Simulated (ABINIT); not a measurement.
# Mg: phonon calculation (part 1 of 2)

The run: phonon calculation of Mg (P6₃/mmc, 2 atoms in the cell). Method and program: Kohn-Sham DFT of a periodic cell, PBE, PseudoDojo NC SR PBE v0.4.1 standard, no spin polarisation (ABINIT 10.8.3).

The structure derives from an entry of the Crystallography Open Database.

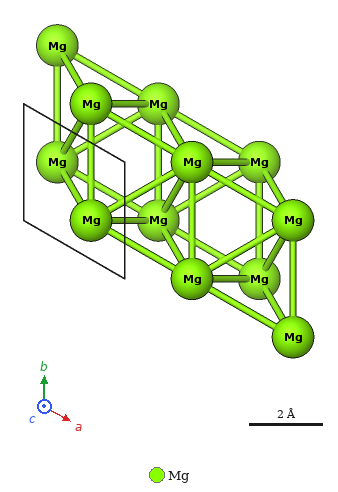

**Figure 1.** The input geometry (ball-and-stick view of the cell of the calculation, repeated 3 × 2 × 1, along the c axis). An atom can appear more than once, as a periodic image. Near neighbours in the periodic cell (some may lie outside the picture): Mg has 12 Mg at 3.20 to 3.21 Å.

Results in brief:

| quantity | value |
| --- | --- |
| outcome | converged |
| space group (tolerance 0.01 Å) | P6₃/mmc (194) |
| electrons treated | 20 |
| free energy | −3232.5093 eV |
| Fermi energy | 3.847 eV |
| gap on the k-point mesh | none (metallic) |
| pressure | −0.56 GPa |
| largest force (length of the vector) | under 0.001 eV/Å |
| hardware | 4 threads of Intel Xeon (Granite Rapids), 32 GiB of memory available, shared host |
| wall time | 1.8 min (CPU time 7.1 min) |
| peak memory | 1.2 GiB |

Input file:
```
# Datasets
ndtset 2

# Pseudopotentials
pp_dirpath "./"
pseudos "Mg.upf"

# Structure
acell 3.2093 3.2093 5.2103 Angstrom
rprim
     1.0000000000     0.0000000000     0.0000000000
    -0.5000000000     0.8660254038     0.0000000000
     0.0000000000     0.0000000000     1.0000000000
ntypat 1
znucl 12
natom 2
typat 1 1
xred
            2/3            1/3            3/4
            1/3            2/3            1/4

# Plane-wave basis
ecut 40.0

# k points
ngkpt 12 12 6
nshiftk 1
shiftk 0.0 0.0 0.0

# Exchange and correlation
ixc 11

# Bands and occupations
nband 18
occopt 4
tsmear 0.00499791

# SCF cycle
nstep 80

# Output
prteig 0
prtebands 0
prtwf 0
prtden 0
prtpot 0

# Dataset 1: ground state
kptopt1 1
tolvrs1 1.0e-15
prtwf1 1
tolwfr1 1.0e-14
nbdbuf1 4
nline1 6

# Dataset 2: response at q = 0 to atomic displacements
rfphon2 1
rfatpol2 1 2
rfdir2 1 1 1
getwfk2 1
kptopt2 2
nqpt2 1
qpt2 0.0 0.0 0.0
tolvrs2 1.0e-8
```

File mrgddb.in:
```
merged_DDB
Mg
2
runo_DS1_DDB
runo_DS2_DDB
```

File anaddb.abi:
```
ddb_filepath "merged_DDB"
output_file "anaddb.abo"
outdata_prefix "ana"
asr 1
chneut 0
dipdip 0
dieflag 0
enunit 0
eivec 1
nph1l 1
qph1l 0.0 0.0 0.0 1.0
```

Command:
```bash
mpirun --bind-to none -np 4 abinit run.abi > log 2>&1
mrgddb < mrgddb.in > mrgddb.log 2>&1
anaddb anaddb.abi > anaddb.log 2>&1
```

Log:
```
.Version 10.8.3 of ABINIT
 DATASET    1 : space group P6_3/m m c (#194); Bravais hP (primitive hexag.)
================================================================================
 Values of the parameters that define the memory need for DATASET  1.
     intxc =       0    ionmov =       0      iscf =       7    lmnmax =       4
     lnmax =       4     mgfft =      60  mpssoang =       2    mqgrid =    3001
     natom =       2  nloc_mem =       1    nspden =       1   nspinor =       1
    nsppol =       1      nsym =      24    n1xccc =       0    ntypat =       1
    occopt =       4   xclevel =       2
       mpw =        3815          nfft =       77760          nkpt =          76
================================================================================
================================================================================

 DATASET    2 : space group P6_3/m m c (#194); Bravais hP (primitive hexag.)
================================================================================
 Values of the parameters that define the memory need for DATASET  2 (RF).
     intxc =       0      iscf =       7    lmnmax =       4     lnmax =       4
     mgfft =      60  mpssoang =       2    mqgrid =    3001     natom =       2
  nloc_mem =       1    nspden =       1   nspinor =       1    nsppol =       1
      nsym =      24    n1xccc =       0    ntypat =       1    occopt =       4
   xclevel =       2
      nfft =       77760          nkpt =         436
================================================================================
================================================================================

--------------------------------------------------------------------------------
------------- Echo of variables that govern the present computation ------------
--------------------------------------------------------------------------------
 -outvars: echo values of preprocessed input variables --------
            acell      6.0646980559E+00  6.0646980559E+00  9.8460400338E+00 Bohr
              amu      2.43050000E+01
             ecut      4.00000000E+01 Hartree
           getwfk1          0
           getwfk2          1
                       outvar_i_n : Printing only first  50 k-points.
              ixc          11
           jdtset        1    2
                       outvar_i_n : Printing only first  50 k-points.
           kptopt1          1
           kptopt2          2
         kptrlatt       12    0    0      0   12    0      0    0    6
          kptrlen      5.90762402E+01
            natom           2
            nband1         18
            nband2         18
           nbdbuf1          4
           nbdbuf2          2
           ndtset           2
            ngfft          36      36      60
             nkpt1         76
             nkpt2        436
            nline1          6
            nline2          4
             nqpt1          0
             nqpt2          1
            nstep          80
             nsym          24
           ntypat           1
                       prtocc : prtvol=0, do not print more k-points.
                       prtocc : prtvol=0, do not print more k-points.
           occopt           4
        optdriver1          0
        optdriver2          1
           prtden           0
        prtebands           0
           prteig           0
            prtwf1          1
            prtwf2          0
           rfphon1          0
           rfphon2          1
            rprim      1.0000000000E+00  0.0000000000E+00  0.0000000000E+00
                      -5.0000000000E-01  8.6602540380E-01  0.0000000000E+00
                       0.0000000000E+00  0.0000000000E+00  1.0000000000E+00
          spgroup         194
           tolvrs1     1.00000000E-15
           tolvrs2     1.00000000E-08
           tolwfr1     1.00000000E-14
           tolwfr2     0.00000000E+00
           tsmear      4.99791000E-03 Hartree
            typat      1  1
                       outvars : Printing only first  50 k-points.
           xangst      1.6046500000E+00  9.2644510947E-01  3.9077250000E+00
                      -5.9383979215E-17  1.8528902189E+00  1.3025750000E+00
            xcart      3.0323490279E+00  1.7507275276E+00  7.3845300254E+00
                      -1.1221945698E-16  3.5014550552E+00  2.4615100085E+00
             xred      6.6666666667E-01  3.3333333333E-01  7.5000000000E-01
                       3.3333333333E-01  6.6666666667E-01  2.5000000000E-01
            znucl       12.00000

================================================================================

 chkinp: Checking input parameters for consistency, jdtset=   1.

 chkinp: Checking input parameters for consistency, jdtset=   2.

================================================================================
== DATASET  1 ==================================================================

--- !DatasetInfo
iteration_state: {dtset: 1, }
dimensions: {natom: 2, nkpt: 76, mband: 18, nsppol: 1, nspinor: 1, nspden: 1, mpw: 3815, }
cutoff_energies: {ecut:  40.0, pawecutdg:  -1.0, }
electrons: {nelect:   2.00000000E+01, charge:   0.00000000E+00, occopt:   4.00000000E+00, tsmear:   4.99791000E-03, }
meta: {optdriver: 0, ionmov: 0, optcell: 0, iscf: 7, paral_kgb: 0, }
...

 Exchange-correlation functional for the present dataset will be:
  GGA: Perdew-Burke-Ernzerhof functional - ixc=11
  J.P.Perdew, K.Burke, M.Ernzerhof, PRL 77, 3865 (1996)

 Real(R)+Recip(G) space primitive vectors, cartesian coordinates (Bohr,Bohr^-1):
 R(1)=  6.0646981  0.0000000  0.0000000  G(1)=  0.1648887  0.0951985  0.0000000
 R(2)= -3.0323490  5.2521826  0.0000000  G(2)=  0.0000000  0.1903970  0.0000000
 R(3)=  0.0000000  0.0000000  9.8460400  G(3)=  0.0000000  0.0000000  0.1015637
 Unit cell volume ucvol=  3.1362494E+02 bohr^3
 Angles (23,13,12)=  9.00000000E+01  9.00000000E+01  1.20000000E+02 degrees

 getcut: wavevector=  0.0000  0.0000  0.0000  ngfft=  36  36  60
         ecut(hartree)=     40.000   => boxcut(ratio)=   2.08496

--- Pseudopotential description ------------------------------------------------
- pspini: atom type   1  psp file is ./Mg.upf
  12.00000  10.00000  171031                  znucl, zion, pspdat
12 -101130 1 -1 1510                          pspcod,pspxc,lmax,lloc,mmax
     nproj     2     2

   3.69157323E+02                                ecore*ucvol(ha*bohr**3)
--------------------------------------------------------------------------------

================================================================================

--- !BeginCycle
iteration_state: {dtset: 1, }
solver: {iscf: 7, nstep: 80, nline: 6, wfoptalg: 0, }
tolerances: {tolwfr: 1.00E-14, tolvrs: 1.00E-15, }
...

     iter   Etot(hartree)      deltaE(h)  residm     vres2
 ETOT  1  -118.76111559439    -1.188E+02 9.900E-02 6.530E+00
 ETOT  2  -118.79250416049    -3.139E-02 3.471E-06 5.498E-02
 ETOT  3  -118.79252319998    -1.904E-05 1.665E-06 1.581E-02
 ETOT  4  -118.79252686857    -3.669E-06 1.403E-07 3.833E-04
 ETOT  5  -118.79252689894    -3.036E-08 1.578E-09 4.785E-06
 ETOT  6  -118.79252689978    -8.457E-10 3.016E-11 7.101E-08
 ETOT  7  -118.79252689979    -9.834E-12 4.582E-13 7.490E-10
 ETOT  8  -118.79252689979     7.105E-14 8.364E-15 1.969E-11
 ETOT  9  -118.79252689979    -7.674E-13 8.931E-15 2.821E-13
 ETOT 10  -118.79252689980    -3.567E-12 9.090E-15 1.561E-14
 ETOT 11  -118.79252689979     3.524E-12 9.135E-15 3.195E-16

 At SCF step   11  max residual=  9.14E-15 < tolwfr=  1.00E-14 AND vres2   =  3.19E-16 < tolvrs=  1.00E-15 =>converged.

 Cartesian components of stress tensor (hartree/bohr^3)
  sigma(1 1)=  1.14010537E-05  sigma(3 2)=  0.00000000E+00
  sigma(2 2)=  1.14010536E-05  sigma(3 1)=  0.00000000E+00
  sigma(3 3)=  3.41455594E-05  sigma(2 1)=  0.00000000E+00

--- !ResultsGS
iteration_state: {dtset: 1, }
comment   : Summary of ground state results
lattice_vectors:
- [  6.0646981,   0.0000000,   0.0000000, ]
- [ -3.0323490,   5.2521826,   0.0000000, ]
- [  0.0000000,   0.0000000,   9.8460400, ]
lattice_lengths: [   6.06470,    6.06470,    9.84604, ]
lattice_angles: [ 90.000,  90.000, 120.000, ] # degrees, (23, 13, 12)
lattice_volume:   3.1362494E+02
convergence: {deltae:  3.524E-12, res2:  3.195E-16, residm:  9.135E-15, diffor: null, }
etotal    :  -1.18792527E+02
entropy   :   0.00000000E+00
fermie    :   1.41370461E-01
cartesian_stress_tensor: # hartree/bohr^3
- [  1.14010537E-05,   0.00000000E+00,   0.00000000E+00, ]
- [  0.00000000E+00,   1.14010536E-05,   0.00000000E+00, ]
- [  0.00000000E+00,   0.00000000E+00,   3.41455594E-05, ]
pressure_GPa:  -5.5849E-01
xred      :
- [  6.6667E-01,   3.3333E-01,   7.5000E-01, Mg]
- [  3.3333E-01,   6.6667E-01,   2.5000E-01, Mg]
cartesian_forces: # hartree/bohr
- [ -1.66495009E-29,  -4.80629692E-29,  -1.33532686E-31, ]
- [  1.66495009E-29,   4.80629692E-29,   1.33532686E-31, ]
force_length_stats: {min:   5.08652408E-29, max:   5.08652408E-29, mean:   5.08652408E-29, }
...

 Integrated electronic density in atomic spheres:
 ------------------------------------------------
 Atom  Sphere_radius  Integrated_density
    1        2.00000          8.29401550
    2        2.00000          8.29401550
================================================================================

 ----iterations are completed or convergence reached----

 Mean square residual over all n,k,spin=   48.791E-16; max=  91.352E-16
 reduced coordinates (array xred) for    2 atoms
       0.666666666667      0.333333333333      0.750000000000
       0.333333333333      0.666666666667      0.250000000000
 rms dE/dt=  1.3180E-28; max dE/dt=  2.0195E-28; dE/dt below (all hartree)
    1       0.000000000000      0.000000000000      0.000000000000
    2      -0.000000000000     -0.000000000000     -0.000000000000

 cartesian coordinates (angstrom) at end:
    1      1.60465000000000     0.92644510947178     3.90772500000000
    2     -0.00000000000000     1.85289021894356     1.30257500000000

 cartesian forces (hartree/bohr) at end:
    1     -0.00000000000000    -0.00000000000000    -0.00000000000000
    2      0.00000000000000     0.00000000000000     0.00000000000000
 frms,max,avg= 2.9367060E-29 4.8062969E-29   0.000E+00  0.000E+00  0.000E+00 h/b

 cartesian forces (eV/Angstrom) at end:
    1     -0.00000000000000    -0.00000000000000    -0.00000000000000
    2      0.00000000000000     0.00000000000000     0.00000000000000
 frms,max,avg= 1.5101150E-27 2.4714972E-27   0.000E+00  0.000E+00  0.000E+00 e/A
 length scales=  6.064698055876  6.064698055876  9.846040033817 bohr
              =  3.209300000000  3.209300000000  5.210300000000 angstroms
 Fermi (or HOMO) energy (hartree) =   0.14137   Average Vxc (hartree)=  -0.31962
 Eigenvalues (hartree) for nkpt=  76  k points:
 kpt#   1, nband= 18, wtk=  0.00116, kpt=  0.0000  0.0000  0.0000 (reduced coord)
  -2.65167   -2.65157   -1.43120   -1.43016   -1.43016   -1.43008   -1.42999   -1.42999
  -0.10958    0.08234    0.09778    0.54488    0.54488    0.54697    0.54697    0.57785
   0.63372    0.67211
      occupation numbers for kpt#   1
   2.00000    2.00000    2.00000    2.00000    2.00000    2.00000    2.00000    2.00000
   2.00000    2.00000    2.00000    0.00000    0.00000    0.00000    0.00000    0.00000
   0.00000    0.00000
 prteigrs : prtvol=0 or 1, do not print more k-points.
```
